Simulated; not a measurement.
# Na_K in KBr (Fm-3m), charge 0, part 2 of 2

How does the lattice of KBr (Fm-3m) respond to Na_K at charge 0, and which states lie at the filling edge? The model is a cell of 64 host atoms with 1 K taken out and 1 Na put in.

Plane-wave PAW DFT, PBE; relaxation and single points of a defect supercell.

So far: The structure; Relaxing the atoms, PBE.

## (3) Single point on the relaxed structure

Level of this step: plane-wave PAW DFT, PBE; single point of a neutral defect supercell on the structure relaxed with PBE; PAW set soft_1.

This run also reports how far each state near the gap is spread.

File q0.point/input.yaml:

```yaml
crystal:
  checkpoint: "../q0.relax_smeared.run"
  host: checkpoint
basis:
  ecutwfc: 420
  xc_grid: 2
hamiltonian:
  xc: pbe
  pseudopotentials: { kind: paw, paw: { folder: soft_1 } }
kpoints:
  mp_grid: { grid: [1, 1, 1] }
scf:
  occupations: { method: fermi_dirac, width: 0.01 }
  max_iter: 100
output:
  forces: true
  eigenvalues: true
  charged_corrections:
    epsilon: 2.5
    static_epsilon: 5.66
    defect_position: [0.5, 0.5, 0.5]
  eigenstates: { localisation: true }
  populations: true
  band_densities: [{ bands: [v1, v1] }, { bands: [c1, c1] }]
  write_density: true
  write_potential: true
  volumetric_format: npy
checkpoint:
  read: "../q0.relax_smeared.run"
  write: "../q0.point.run"
  compress: false
  write_wavefunctions: false
  write_every: 100000
```

On the command line:

```sh
dft run input.yaml --threads 4 --pin off --max-ram 7536MiB --backend cpu --events-out ev --progress --plain --runs-dir out
```

Numbers of over 12 decimals in the logs are rounded to 6 here.

Log:

```text
[...]
crystal.checkpoint: the structure is that of <dir>, a `relax` run, at its step 4: its result, under pbe at a charge of 0 e; 64 atoms read, 0 with a starting moment; crystal.structure_sha256 for this input is
[...]
Crystal: 64 atoms, lattice volume = 2407.021 Å³
Basis set: ecut = 420 eV, 47089 PW (Γ), exchange–correlation on 180×180×180 points (8 copies of the dense FFT grid, shifted against one another)
Bands: 320, of which v1, the nominal top of the filled ones, is band 256 counted from 1 (255 counted from 0)
Symmetry: 1 space group operations
[...]
k-points: 1
[...]
Stability of the state it starts from, as read at its close in the unpolarized treatment: not read negative (Ritz values of 1 − χ₀K, real part plus size of imaginary part, from 1.0 to 1.8, by its mixing steps under no symmetry)
[...]
SCF iter   1: F=—  HF=-138332.467963 eV  |F-HF|=—  |Δ(HF+E_count)|=         —  Δρ=4.35e-7  dr2=3.60e-9  ethr=2.22e-12  ⟨swp⟩=5.0  Hψ=788  notcnv=0
[...]
SCF iter   2: F=-138332.467963 eV  HF=-138332.467963 eV  |F-HF|=2.30e-9  |Δ(HF+E_count)|=   4.02e-9  Δρ=2.04e-7  dr2=1.04e-9  ethr=1.00e-12  ⟨swp⟩=6.0  Hψ=1569  notcnv=0
SCF 1 converged in 2 iterations: F = -138332.467963 eV  dr2 = 1.04e-9
[...]
SCF converged after 2 iterations
Free energy (F): -138332.467963 eV
[...]
Internal energy: -138332.467963 eV  (E = F + TS)
E sigma→0 (E₀):  -138332.467963 eV
Fermi energy:    2.881550 eV
[...]
--- Forces (eV/Å), atoms counted from 1 ---
  atom   1  K      0.00023345     0.00003868     0.00001857
  atom   2  K     -0.00026620    -0.00011348     0.00001099
  [... 24 atoms left out ...]
  atom  27  K      0.00085943    -0.00006371    -0.00093815
  [... 3 atoms left out ...]
  atom  31  Br     0.00000546     0.00012276    -0.00016287
  [... 10 atoms left out ...]
  atom  42  K      0.00006075     0.00071550    -0.00096234
  [... 3 atoms left out ...]
  atom  46  Br    -0.00021713     0.00036633     0.00010864
  [... 6 atoms left out ...]
  atom  53  Br     0.00023481    -0.00011009     0.00006108
  [... 3 atoms left out ...]
  atom  57  Na     0.00189016     0.00004848     0.00085655
  atom  58  K      0.00003326    -0.00056617    -0.00109335
  [... 2 atoms left out ...]
  atom  61  Br     0.00006350     0.00016479    -0.00101011
  atom  62  Br    -0.00009418    -0.00027103    -0.00008860
  atom  63  Br    -0.00170449     0.00000501    -0.00015974
  [... 1 atom left out ...]
  max |Σ_I F_I| component: 6.42e-6 eV/Å
--- Band table (eV) ---
[...]
--- Löwdin populations: 64 sites ---
  site symbol       q [e]
     0      K      8.2628
     1      K      8.2634
  [... 24 atoms left out ...]
    26      K      8.2637
  [... 3 atoms left out ...]
    30     Br      7.6792
  [... 10 atoms left out ...]
    41      K      8.2637
  [... 3 atoms left out ...]
    45     Br      7.6792
  [... 6 atoms left out ...]
    52     Br      7.6792
  [... 3 atoms left out ...]
    56     Na      8.3076
    57      K      8.2637
  [... 2 atoms left out ...]
    60     Br      7.6793
    61     Br      7.6792
    62     Br      7.6794
  [... 1 atom left out ...]
  spilling = 0.003183 (of n_electrons = 512.000000)
--- Band densities, each state counted as filled ---
  window                                       electrons  max residual (eV)  cut levels
  bands: [v1, v1]                               2.000000             1.4e-9           1
  bands: [c1, c1]                               2.000000             1.5e-5           0
```

It took 13 s on 4 threads of Arm Neoverse V2, shared host; peak memory 2.3 GiB.

From eigenstates.tsv, first k-point; energies on the run's zero. The participation number counts the atoms that a state is spread over, of 64; bands count from 0.

```csv
spin,band,energy (eV),occupation,participation,largest share on,share
both,250,0.602,2.00,21.5,Br61,0.07
both,251,0.602,2.00,21.7,Br46,0.07
both,252,0.602,2.00,21.7,Br16,0.07
both,253,0.742,2.00,32.4,Br62,0.05
both,254,0.742,2.00,32.4,Br61,0.05
both,255,0.742,2.00,32.4,Br63,0.05
both,256,5.011,0.00,62.4,Na57,0.03
both,257,6.331,0.00,23.3,Na57,0.15
both,258,6.440,0.00,36.0,K41,0.07
both,259,6.440,0.00,36.0,K25,0.07
both,260,6.470,0.00,36.8,Br32,0.06
```

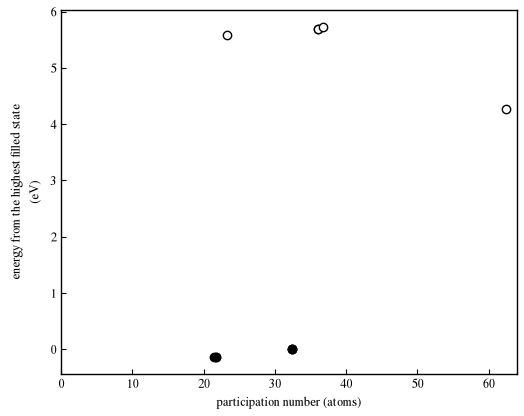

States next to the filling edge at the first k-point: energy against spread. Filled marks are occupied, open marks empty.

Under PBE at the zone centre alone, the highest filled state is spread over 32 of 64 atoms, and the lowest empty one, 4.27 eV above it, is spread over 62 of 64 atoms.

Löwdin populations of the atoms near the centre, and their excess over far atoms of the same element, which can also hold differences between inequivalent host sites (the log counts sites from 0):

```csv
atom,distance from the centre (Å),electrons,excess
Na57,0.01,8.308,-
Br31,3.21,7.679,-0.007
Br61,3.21,7.679,-0.007
Br62,3.21,7.679,-0.007
Br46,3.21,7.679,-0.007
Br53,3.21,7.679,-0.007
Br63,3.21,7.679,-0.007
K27,4.71,8.264,0.001
```

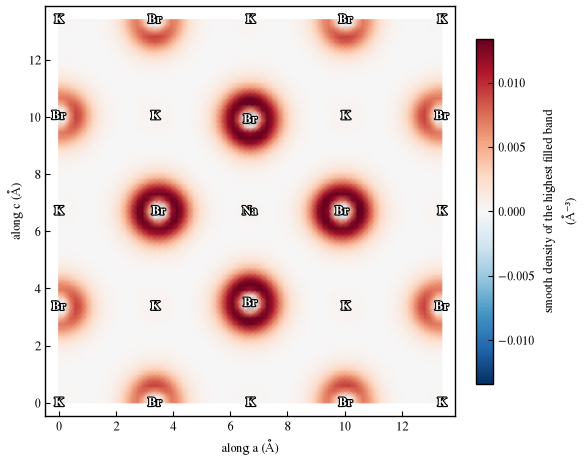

Smooth density of the highest filled band in the ac plane at fractional y = 0.500, through the centre, with atoms of K and Br and Na within 0.45 Å of it.

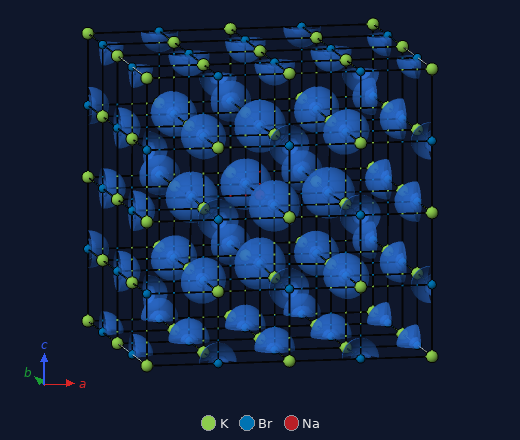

Surfaces of smooth density of the highest filled band = ±0.0045 Å⁻³, which hold about 50 % of the integral of its size. The two colours are the two signs.

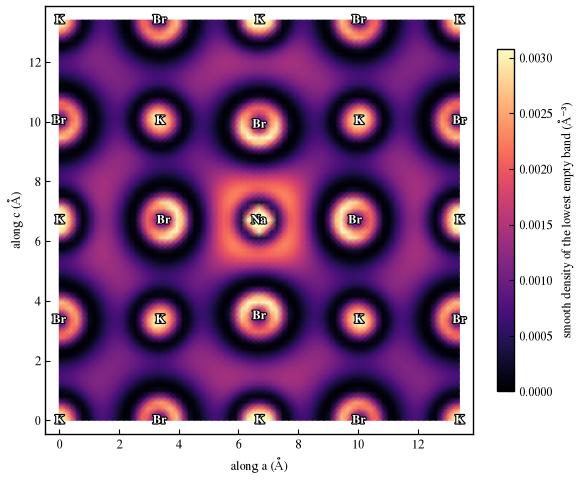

Smooth density of the lowest empty band in the ac plane at fractional y = 0.500, through the centre, with atoms of K and Br and Na within 0.45 Å of it.

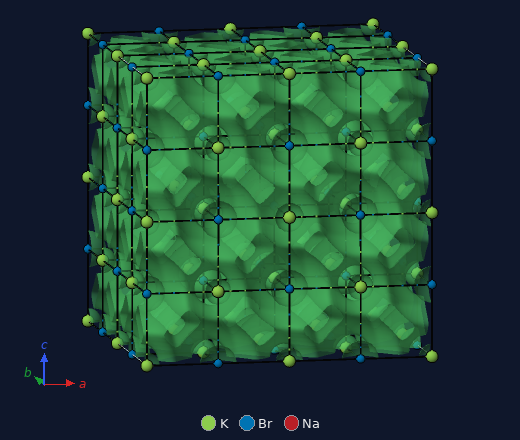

Surface of smooth density of the lowest empty band = 9.1e-4 Å⁻³, which holds about 70 % of the integral of its size.

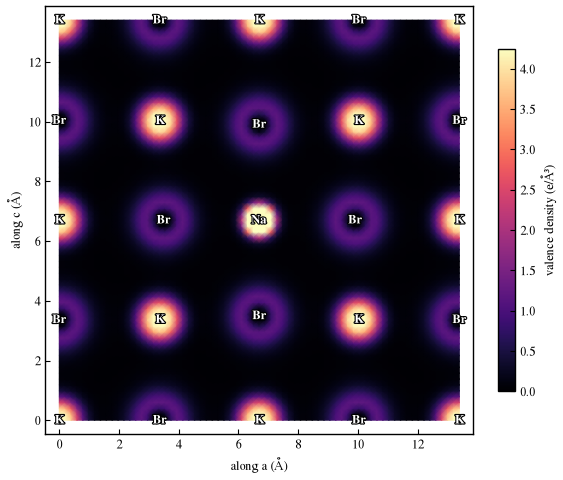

Valence density in the ac plane at fractional y = 0.500, through the centre, with atoms of K and Br and Na within 0.45 Å of it. It is the smooth field of the valence electrons, not physical close to the nuclei.

From the caveats of place-levels on the PBE run of this state at the zone centre alone, each cut to its opening words:

- charge 0: its only k-point is the zone centre, where a defect's energies can be off by tenths of an eV or more

## (4) Results

| Property | Result |
| --- | --- |
| charge | 0 |
| total moment | none, the run has no spin polarisation |
| energy gained in the first finished relaxation of this state as set up | 0.12 eV, from the randomly displaced start |
| largest displacement from the ideal sites | 0.14 Å |
| neighbours of Na57 | Br 3.20, Br 3.20, Br 3.21, Br 3.21, Br 3.21, Br 3.21 Å |
| move of Na57 off its site | 0.00 Å |
| highest filled state at the first k-point | spread over 32 of 64 atoms |
| lowest empty state at the first k-point | 4.27 eV above it, spread over 62 of 64 atoms |

**Reading.** At charge 0 the cell relaxes by 0.12 eV from its start (a figure that depends in part on that start) in its first finished relaxation; after the last one (PBE) atoms stand up to 0.14 Å from the ideal sites; at the first k-point the highest filled state is spread over 32 of 64 atoms and the lowest empty one lies 4.27 eV above it. place-levels (PBE) holds charge 0 at 0 μB. The energy fell by 0.119 eV from the randomly displaced start; against the sites as typed, Br53 ends farthest off, by 0.14 Å, once the mean shift is taken out. What this leaves open: sampling at the zone centre alone can move energies of charged and open-shell states by tenths of an eV or more in cells of this size; PBE makes the gap too small and tends to spread out bound carriers.

[Logs are printed without paths, hosts, clocks, repeated set-up lines and the standing remarks that a program may print on its own settings, such as how far it seeks lower states.]

[Hosts, paths, dates, database ids (printed as entryN), source tags and the programs' standing remarks are cut or masked in the printed files.]

[A defect's name tells the site on which it was built; relaxed atoms can leave that site.]

[For some hosts the program warned that the k-mesh of the response run may be too coarse for force constants and the static dielectric constant; such warnings are not shown here.]
